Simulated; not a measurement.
## Geometry relaxation of Ge16SiH8 (part 1 of 3)

System: Ge16SiH8 (slab, 25 atoms in the cell).
Method: DFT PBE+D3(BJ), scalar-relativistic, plane waves, PAW, no spin polarisation.

The structure derives from an entry of the Crystallography Open Database. The input holds or restrains some coordinates. Forces given for the steps count only the free coordinates. It belongs to a series of runs on one base structure; here: 1 SiH4 a cell, inverted, over a top Ge site. Figures and captions count atoms from 1; the log counts them from 0 in places.

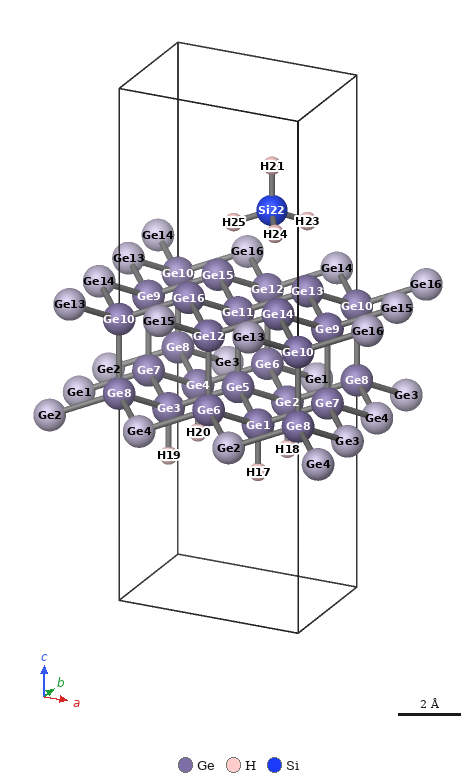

*The structure as given in the input (ball-and-stick view of the cell of the calculation, with the vacuum cut short, seen slightly off an axis; neighbours outside the cell are drawn fainter; atoms are numbered from 1 in the order of the input). An atom can appear more than once, as a periodic image.*

### Results in brief

```csv
quantity,value
outcome,converged under the restraints of the input
electrons treated,236
free energy,−69481.7599 eV
"work function, top face",3.95 eV
"work function, bottom face",4.44 eV
Fermi energy,−0.776 eV
gap on the k-point mesh,0.15 eV
final volume,1441.96 Å³
work function (upper face),3.95 eV
"largest force (length of the vector) at the end, held atoms and coordinates included",0.120 eV/Å
hardware,"4 threads of Intel Xeon (Sapphire Rapids), 32 GiB of memory available, shared host"
wall time,10 min (CPU time 41 min)
peak memory,4 GiB
```

### Remarks

The program warns: the exchange-correlation potential is rough where the density is thin.

### Input file
```yaml
crystal:
  lattice:
    - [8.0601468051, 0.0, 0.0]
    - [-4.0300734025, 6.9802918914, 0.0]
    - [0.0, 0.0, 25.6293764426]
  atoms:
    - { symbol: Ge, position: [0.6666666667, 0.3333333333, 0.3718389334] }
    - { symbol: Ge, position: [0.6666666667, 0.8333333333, 0.3718389334] }
    - { symbol: Ge, position: [0.1666666667, 0.3333333333, 0.3718389334] }
    - { symbol: Ge, position: [0.1666666667, 0.8333333333, 0.3718389334] }
    - { symbol: Ge, position: [0.5, 0.5, 0.4039362921] }
    - { symbol: Ge, position: [0.5, 0.0, 0.4039362921] }
    - { symbol: Ge, position: [0.0, 0.5, 0.4039362921] }
    - { symbol: Ge, position: [0.0, 0.0, 0.4039362921] }
    - { symbol: Ge, position: [0.0, 0.5, 0.5001577364] }
    - { symbol: Ge, position: [0.0, 0.0, 0.5001577364] }
    - { symbol: Ge, position: [0.5, 0.5, 0.5001577364] }
    - { symbol: Ge, position: [0.5, 0.0, 0.5001577364] }
    - { symbol: Ge, position: [0.8333333333, 0.6666666667, 0.5320930229] }
    - { symbol: Ge, position: [0.8333333333, 0.1666666667, 0.5320930229] }
    - { symbol: Ge, position: [0.3333333333, 0.6666666667, 0.5320930229] }
    - { symbol: Ge, position: [0.3333333333, 0.1666666667, 0.5320930229] }
    - { symbol: H, position: [0.6666666667, 0.3333333333, 0.3109278809] }
    - { symbol: H, position: [0.6666666667, 0.8333333333, 0.3109278809] }
    - { symbol: H, position: [0.1666666667, 0.3333333333, 0.3109278809] }
    - { symbol: H, position: [0.1666666667, 0.8333333333, 0.3109278809] }
    - { symbol: H, position: [0.6993134644, 0.4719772245, 0.7001111567] }
    - { symbol: Si, position: [0.6993134644, 0.4719772245, 0.6423649215] }
    - { symbol: H, position: [0.8333333333, 0.6666666667, 0.6226141483] }
    - { symbol: H, position: [0.7599740946, 0.337959643, 0.6226141483] }
    - { symbol: H, position: [0.5046217271, 0.4113143439, 0.6226141483] }
basis:
  ecutwfc: 420
kpoints:
  mp_grid: { grid: [3, 3, 1] }
hamiltonian:
  xc: pbe
  dispersion: d3bj
scf:
  occupations: { method: gaussian, width: 0.1 }
output:
  forces: true
  eigenvalues: true
  write_density: true
  write_potential: true
  elf: true
  volumetric_format: npy
relax:
  adjacent_minimum: "off"
  f_tol: 0.04
  max_steps: 100
  constraints: [{ sites: [0, 1, 2, 3, 4, 5, 6, 7] }]
efield:
  axis: 3
  dipole_correction: true
  ramp_width: 0.04
```

Launched with:
```bash
dft run input.yaml --threads 4 --pin off --max-ram 10240MiB --backend cpu --events-out ev --progress --plain --runs-dir out
```

### What the program printed
```
Engine: dft, x86_64-unknown-linux-gnu
Pseudopotentials: kind: paw
Pseudopotential: Ge, paw, valence charge 14, recommended cutoff 420 eV (normal), Ge.paw
Pseudopotential: H, paw, valence charge 1, recommended cutoff 420 eV (normal), H.paw
Pseudopotential: Si, paw, valence charge 4, recommended cutoff 420 eV (normal), Si.paw
Functional definition: PBE
  parameter kappa = 0.804
  parameter beta = 0.06672455060314922
  exchange = pbe_x(kappa = kappa, mu = beta*pi^2/3)
  correlation = pbe_c(beta = beta)
Crystal: 25 atoms, lattice volume = 1441.965 Å³
Basis set: ecut = 420 eV, 28327 PW (Γ), exchange–correlation on 108×108×360 points (8 copies of the dense FFT grid, shifted against one another)
Bands: 143, of which v1, the nominal top of the filled ones, is band 118 counted from 1 (117 counted from 0)
Symmetry: 1 space group operations
Space group: P1 (ITA 1), of the structure as read, at distance tolerance 1.1e-4 Å
k-points: 5 of 9 (time reversal used)
Non-local potential: Ge, projectors of the file, l = 0: 2, l = 1: 2, l = 2: 3, l = 3: 1
Non-local potential: H, projectors of the file, l = 0: 2, l = 1: 1
Non-local potential: Si, projectors of the file, l = 0: 2, l = 1: 2, l = 2: 2
PAW form: soft (Blöchl's): semilocal exchange-correlation on the pseudo side does not see the compensation charge
PAW one-centre angular grid: Ge, 590 points (default); XC on 64 Gauss nodes
PAW one-centre angular grid: H, 110 points (default); XC on 64 Gauss nodes
PAW one-centre angular grid: Si, 110 points (default); XC on 64 Gauss nodes
Initial density: superposition of atomic densities (neutral atoms: chi_scale 0, normalization atom), corrected by the library's trained network
Initial wavefunctions: pseudopotential atomic-orbital guess
Functional: x = pbe(κ = 0.804, μ = 0.2195149727645171), c = pbe(β = 0.06672455060314922)
SCF iter   1: F=—  HF=-69480.670979 eV  |F-HF|=—  |Δ(HF+E_count)|=         —  Δρ=2.95e-3  dr2=5.59e-1  ethr=1.77e-3  p=-0.017 e·Å  D=-2.11e-3 V/Å  ΔV_dip=0.05 eV  dr2_dipole=6.34e-2  V_vac-E_F(+/−)=4.44/4.39 eV  ⟨swp⟩=6.0  Hψ=2681  notcnv=0  defer=46
efield: sawtooth ramp at fractional position 0.9855 (placed from the atoms, in the widest stretch of the axis that holds none; the zero of the levels goes with the place), width 0.0400; the density the first Hamiltonian is built on has a dipole p = -0.017 e·Å; the dipole correction subtracts the counter field D = -2.11e-3 V/Å, which shifts the + side's vacuum level by +0.05 eV against the − side's; the planar-averaged density in the ramp window peaks in size at 2.1e-5 e/Å³
preconditioner: auto → LDOS  [metal: Δε(μ)=0.023 eV  Ē_g=21.342 eV  σ=0.100 eV  W_gap=0.13  n_scr=214 (ndim 8)  ℏωp=15.0 eV  f_vac=0.656  D(μ)=16.52/eV (n_scr^D=64)  β→1.0]
SCF iter   2: F=—  HF=-69480.613475 eV  |F-HF|=—  |Δ(HF+E_count)|=   5.75e-2  Δρ=1.30e-3  dr2=8.77e-2  ethr=2.37e-4  p=0.015 e·Å  D=1.83e-3 V/Å  ΔV_dip=-0.05 eV  dr2_dipole=1.48e-2  V_vac-E_F(+/−)=4.36/4.40 eV  ⟨swp⟩=2.0  Hψ=971  notcnv=0  defer=70
SCF iter   3: F=—  HF=-69480.612427 eV  |F-HF|=—  |Δ(HF+E_count)|=   1.05e-3  Δρ=1.01e-3  dr2=2.64e-2  ethr=3.72e-5  p=0.057 e·Å  D=7.16e-3 V/Å  ΔV_dip=-0.18 eV  dr2_dipole=2.56e-3  V_vac-E_F(+/−)=4.29/4.47 eV  ⟨swp⟩=2.0  Hψ=1226  notcnv=0  defer=70
SCF iter   4: F=—  HF=-69480.602014 eV  |F-HF|=—  |Δ(HF+E_count)|=   1.04e-2  Δρ=2.72e-4  dr2=3.50e-3  ethr=1.12e-5  p=0.066 e·Å  D=8.34e-3 V/Å  ΔV_dip=-0.21 eV  dr2_dipole=5.54e-4  V_vac-E_F(+/−)=4.25/4.47 eV  ⟨swp⟩=2.0  Hψ=1309  notcnv=0  defer=76
SCF iter   5: F=—  HF=-69480.601598 eV  |F-HF|=—  |Δ(HF+E_count)|=   4.16e-4  Δρ=1.76e-4  dr2=1.69e-3  ethr=1.48e-6  p=0.075 e·Å  D=9.36e-3 V/Å  ΔV_dip=-0.24 eV  dr2_dipole=1.46e-4  V_vac-E_F(+/−)=4.23/4.47 eV  ⟨swp⟩=2.0  Hψ=1224  notcnv=0  defer=76
SCF iter   6: F=—  HF=-69480.601307 eV  |F-HF|=—  |Δ(HF+E_count)|=   2.91e-4  Δρ=1.08e-4  dr2=5.93e-4  ethr=7.15e-7  p=0.081 e·Å  D=1.01e-2 V/Å  ΔV_dip=-0.26 eV  dr2_dipole=3.76e-5  V_vac-E_F(+/−)=4.22/4.48 eV  ⟨swp⟩=2.0  Hψ=1202  notcnv=0  defer=76
SCF iter   7: F=—  HF=-69480.601168 eV  |F-HF|=—  |Δ(HF+E_count)|=   1.39e-4  Δρ=6.93e-5  dr2=2.19e-4  ethr=2.51e-7  p=0.086 e·Å  D=1.08e-2 V/Å  ΔV_dip=-0.28 eV  dr2_dipole=1.47e-7  V_vac-E_F(+/−)=4.20/4.48 eV  ⟨swp⟩=2.0  Hψ=902  notcnv=0  defer=76
SCF iter   8: F=—  HF=-69480.601127 eV  |F-HF|=—  |Δ(HF+E_count)|=   4.03e-5  Δρ=3.54e-5  dr2=4.33e-5  ethr=9.26e-8  p=0.088 e·Å  D=1.10e-2 V/Å  ΔV_dip=-0.28 eV  dr2_dipole=3.55e-7  V_vac-E_F(+/−)=4.19/4.47 eV  ⟨swp⟩=2.0  Hψ=901  notcnv=0  defer=76
SCF iter   9: F=-69480.601120 eV  HF=-69480.601123 eV  |F-HF|=2.78e-6  |Δ(HF+E_count)|=   4.66e-6  Δρ=1.37e-5  dr2=5.95e-6  ethr=1.69e-8  p=0.089 e·Å  D=1.11e-2 V/Å  ΔV_dip=-0.28 eV  dr2_dipole=8.46e-8  V_vac-E_F(+/−)=4.19/4.47 eV  ⟨swp⟩=20.4  Hψ=7344  notcnv=0
SCF 1 converged in 9 iterations: F = -69480.601120 eV  dr2 = 5.95e-6
  greatest PAW one-centre occupation: 0.998 electrons in one spin orbital (limit 2), on the Ge atom at site 15 (counted from 0), in its partial waves of l = 2
relax step   1: F+E_penalty+E_count = -69480.60111986 eV  Δ(F+E_penalty+E_count) = +0.000e0 eV  max|allowed force component| = 8.096e-1 eV/Å  Δτ_max = 0.0000 Å  (9 SCF iters, dr2 threshold 4.00e-5 eV, accepted)
Initial density: handed on by an earlier stage of this run
Initial wavefunctions: those handed on with the density
iter 1 solved again at ethr=1.78e-4 eV; its pass at ethr=3.10e-3 eV (dr2=4.19e-1 eV) is discarded
SCF iter   1: F=—  HF=-69480.860997 eV  |F-HF|=—  |Δ(HF+E_count)|=         —  Δρ=3.39e-3  dr2=3.93e-1  ethr=1.78e-4  p=0.089 e·Å  D=1.11e-2 V/Å  ΔV_dip=-0.28 eV  dr2_dipole=2.66e-3  V_vac-E_F(+/−)=4.22/4.51 eV  ⟨swp⟩=1.2  Hψ=2117  notcnv=0  defer=87
efield: sawtooth ramp at fractional position 0.9855 (handed on by an earlier solve), width 0.0400; the density the first Hamiltonian is built on has a dipole p = 0.089 e·Å; the dipole correction subtracts the counter field D = 1.11e-2 V/Å, which shifts the + side's vacuum level by -0.28 eV against the − side's; the planar-averaged density in the ramp window peaks in size at 2.0e-5 e/Å³
preconditioner: auto → LDOS  [metal: Δε(μ)=0.026 eV  Ē_g=21.331 eV  σ=0.100 eV  W_gap=0.15  n_scr=214 (ndim 8)  ℏωp=15.0 eV  f_vac=0.654  D(μ)=13.99/eV (n_scr^D=52)  β→1.0]
SCF iter   2: F=—  HF=-69480.818131 eV  |F-HF|=—  |Δ(HF+E_count)|=   4.29e-2  Δρ=1.17e-3  dr2=7.18e-2  ethr=1.67e-4  p=0.076 e·Å  D=9.49e-3 V/Å  ΔV_dip=-0.24 eV  dr2_dipole=2.08e-3  V_vac-E_F(+/−)=4.25/4.49 eV  ⟨swp⟩=2.0  Hψ=1034  notcnv=0  defer=87
SCF iter   3: F=—  HF=-69480.813494 eV  |F-HF|=—  |Δ(HF+E_count)|=   4.64e-3  Δρ=7.85e-4  dr2=1.54e-2  ethr=3.04e-5  p=0.084 e·Å  D=1.05e-2 V/Å  ΔV_dip=-0.27 eV  dr2_dipole=9.20e-4  V_vac-E_F(+/−)=4.22/4.49 eV  ⟨swp⟩=2.0  Hψ=1232  notcnv=0  defer=87
SCF iter   4: F=—  HF=-69480.810749 eV  |F-HF|=—  |Δ(HF+E_count)|=   2.75e-3  Δρ=3.40e-4  dr2=7.46e-3  ethr=6.53e-6  p=0.077 e·Å  D=9.65e-3 V/Å  ΔV_dip=-0.25 eV  dr2_dipole=5.29e-4  V_vac-E_F(+/−)=4.24/4.48 eV  ⟨swp⟩=2.0  Hψ=1309  notcnv=0  defer=87
SCF iter   5: F=—  HF=-69480.809823 eV  |F-HF|=—  |Δ(HF+E_count)|=   9.26e-4  Δρ=1.23e-4  dr2=1.05e-3  ethr=3.16e-6  p=0.071 e·Å  D=8.96e-3 V/Å  ΔV_dip=-0.23 eV  dr2_dipole=1.97e-4  V_vac-E_F(+/−)=4.25/4.48 eV  ⟨swp⟩=2.0  Hψ=1222  notcnv=0  defer=87
SCF iter   6: F=—  HF=-69480.809692 eV  |F-HF|=—  |Δ(HF+E_count)|=   1.31e-4  Δρ=5.02e-5  dr2=2.50e-4  ethr=4.47e-7  p=0.068 e·Å  D=8.54e-3 V/Å  ΔV_dip=-0.22 eV  dr2_dipole=6.39e-5  V_vac-E_F(+/−)=4.26/4.48 eV  ⟨swp⟩=2.0  Hψ=1220  notcnv=0  defer=87
SCF iter   7: F=—  HF=-69480.809670 eV  |F-HF|=—  |Δ(HF+E_count)|=   2.27e-5  Δρ=2.54e-5  dr2=4.91e-5  ethr=1.06e-7  p=0.065 e·Å  D=8.15e-3 V/Å  ΔV_dip=-0.21 eV  dr2_dipole=1.09e-5  V_vac-E_F(+/−)=4.27/4.48 eV  ⟨swp⟩=2.0  Hψ=1221  notcnv=0  defer=87
SCF iter   8: F=-69480.809657 eV  HF=-69480.809664 eV  |F-HF|=6.89e-6  |Δ(HF+E_count)|=   5.58e-6  Δρ=1.18e-5  dr2=9.36e-6  ethr=1.74e-8  p=0.064 e·Å  D=7.98e-3 V/Å  ΔV_dip=-0.20 eV  dr2_dipole=1.41e-6  V_vac-E_F(+/−)=4.27/4.48 eV  ⟨swp⟩=19.0  Hψ=7010  notcnv=0
SCF 2 converged in 8 iterations: F = -69480.809657 eV  dr2 = 9.36e-6
relax step   2: F+E_penalty+E_count = -69480.80965717 eV  Δ(F+E_penalty+E_count) = -2.085e-1 eV  max|allowed force component| = 5.936e-1 eV/Å  Δτ_max = 0.1937 Å  (8 SCF iters, dr2 threshold 4.10e-5 eV, accepted)
[... from here on the SCF iterations and repeated set-up lines of each step are left out, up to the last step ...]
SCF 3 converged in 7 iterations: F = -69480.988826 eV  dr2 = 5.12e-6
relax step   3: F+E_penalty+E_count = -69480.98882559 eV  Δ(F+E_penalty+E_count) = -1.792e-1 eV  max|allowed force component| = 5.800e-1 eV/Å  Δτ_max = 0.1920 Å  (7 SCF iters, dr2 threshold 2.20e-5 eV, accepted)
SCF 4 converged in 8 iterations: F = -69481.162920 eV  dr2 = 5.33e-5
relax step   4: F+E_penalty+E_count = -69481.16291970 eV  Δ(F+E_penalty+E_count) = -1.741e-1 eV  max|allowed force component| = 4.653e-1 eV/Å  Δτ_max = 0.1956 Å  (8 SCF iters, dr2 threshold 1.00e-4 eV, accepted)
SCF 5 converged in 8 iterations: F = -69481.268932 eV  dr2 = 2.65e-5
relax step   5: F+E_penalty+E_count = -69481.26893177 eV  Δ(F+E_penalty+E_count) = -1.060e-1 eV  max|allowed force component| = 5.175e-1 eV/Å  Δτ_max = 0.1964 Å  (8 SCF iters, dr2 threshold 1.00e-4 eV, accepted)
SCF 6 converged in 6 iterations: F = -69481.457497 eV  dr2 = 1.80e-5
relax step   6: F+E_penalty+E_count = -69481.45749709 eV  Δ(F+E_penalty+E_count) = -1.886e-1 eV  max|allowed force component| = 6.571e-1 eV/Å  Δτ_max = 0.1966 Å  (6 SCF iters, dr2 threshold 1.00e-4 eV, accepted)
SCF 7 converged in 5 iterations: F = -69481.601562 eV  dr2 = 2.24e-5
relax step   7: F+E_penalty+E_count = -69481.60156240 eV  Δ(F+E_penalty+E_count) = -1.441e-1 eV  max|allowed force component| = 3.384e-1 eV/Å  Δτ_max = 0.1944 Å  (5 SCF iters, dr2 threshold 1.00e-4 eV, accepted)
SCF 8 converged in 6 iterations: F = -69481.665022 eV  dr2 = 3.24e-6
relax step   8: F+E_penalty+E_count = -69481.66502198 eV  Δ(F+E_penalty+E_count) = -6.346e-2 eV  max|allowed force component| = 1.751e-1 eV/Å  Δτ_max = 0.2000 Å  (6 SCF iters, dr2 threshold 3.04e-5 eV, accepted)
SCF 9 converged in 6 iterations: F = -69481.680349 eV  dr2 = 2.20e-6
relax step   9: F+E_penalty+E_count = -69481.68034928 eV  Δ(F+E_penalty+E_count) = -1.533e-2 eV  max|allowed force component| = 1.207e-1 eV/Å  Δτ_max = 0.1266 Å  (6 SCF iters, dr2 threshold 8.14e-6 eV, accepted)
SCF 10 converged in 6 iterations: F = -69481.700335 eV  dr2 = 8.44e-7
relax step  10: F+E_penalty+E_count = -69481.70033481 eV  Δ(F+E_penalty+E_count) = -1.999e-2 eV  max|allowed force component| = 9.044e-2 eV/Å  Δτ_max = 0.1634 Å  (6 SCF iters, dr2 threshold 3.90e-6 eV, accepted)
SCF 11 converged in 6 iterations: F = -69481.711080 eV  dr2 = 8.59e-7
relax step  11: F+E_penalty+E_count = -69481.71108009 eV  Δ(F+E_penalty+E_count) = -1.075e-2 eV  max|allowed force component| = 3.028e-1 eV/Å  Δτ_max = 0.1949 Å  (6 SCF iters, dr2 threshold 3.88e-6 eV, accepted)
SCF 12 converged in 5 iterations: F = -69481.722410 eV  dr2 = 6.64e-6
relax step  12: F+E_penalty+E_count = -69481.72240976 eV  Δ(F+E_penalty+E_count) = -1.133e-2 eV  max|allowed force component| = 2.060e-1 eV/Å  Δτ_max = 0.1640 Å  (5 SCF iters, dr2 threshold 5.15e-5 eV, accepted)
SCF 13 converged in 5 iterations: F = -69481.734492 eV  dr2 = 1.55e-5
relax step  13: F+E_penalty+E_count = -69481.73449188 eV  Δ(F+E_penalty+E_count) = -1.208e-2 eV  max|allowed force component| = 7.418e-2 eV/Å  Δτ_max = 0.1909 Å  (5 SCF iters, dr2 threshold 1.96e-5 eV, accepted)
SCF 14 converged in 8 iterations: F = -69481.740036 eV  dr2 = 8.55e-9
relax step  14: F+E_penalty+E_count = -69481.74003617 eV  Δ(F+E_penalty+E_count) = -5.544e-3 eV  max|allowed force component| = 1.366e-1 eV/Å  Δτ_max = 0.1939 Å  (8 SCF iters, accepted)
SCF 15 converged in 7 iterations: F = -69481.746017 eV  dr2 = 2.71e-8
relax step  15: F+E_penalty+E_count = -69481.74601655 eV  Δ(F+E_penalty+E_count) = -5.980e-3 eV  max|allowed force component| = 1.043e-1 eV/Å  Δτ_max = 0.1484 Å  (7 SCF iters, dr2 threshold 2.42e-6 eV, accepted)
SCF 16 converged in 5 iterations: F = -69481.749854 eV  dr2 = 5.98e-6
relax step  16: F+E_penalty+E_count = -69481.74985357 eV  Δ(F+E_penalty+E_count) = -3.837e-3 eV  max|allowed force component| = 6.438e-2 eV/Å  Δτ_max = 0.1382 Å  (5 SCF iters, dr2 threshold 6.35e-6 eV, accepted)
SCF 17 converged in 7 iterations: F = -69481.752232 eV  dr2 = 4.92e-8
relax step  17: F+E_penalty+E_count = -69481.75223211 eV  Δ(F+E_penalty+E_count) = -2.379e-3 eV  max|allowed force component| = 7.195e-2 eV/Å  Δτ_max = 0.1589 Å  (7 SCF iters, accepted)
SCF 18 converged in 6 iterations: F = -69481.753128 eV  dr2 = 5.33e-7
relax step  18: F+E_penalty+E_count = -69481.75312847 eV  Δ(F+E_penalty+E_count) = -8.964e-4 eV  max|allowed force component| = 1.041e-1 eV/Å  Δτ_max = 0.1412 Å  (6 SCF iters, dr2 threshold 1.97e-6 eV, accepted)
SCF 19 converged in 4 iterations: F = -69481.754543 eV  dr2 = 3.36e-6
relax step  19: F+E_penalty+E_count = -69481.75454253 eV  Δ(F+E_penalty+E_count) = -1.414e-3 eV  max|allowed force component| = 5.764e-2 eV/Å  Δτ_max = 0.0403 Å  (4 SCF iters, dr2 threshold 1.08e-5 eV, accepted)
SCF 20 converged in 7 iterations: F = -69481.755941 eV  dr2 = 2.35e-8
relax step  20: F+E_penalty+E_count = -69481.75594071 eV  Δ(F+E_penalty+E_count) = -1.398e-3 eV  max|allowed force component| = 1.565e-2 eV/Å  Δτ_max = 0.0944 Å  (7 SCF iters, accepted)
SCF 21 converged in 7 iterations: F = -69481.756861 eV  dr2 = 4.30e-8
```
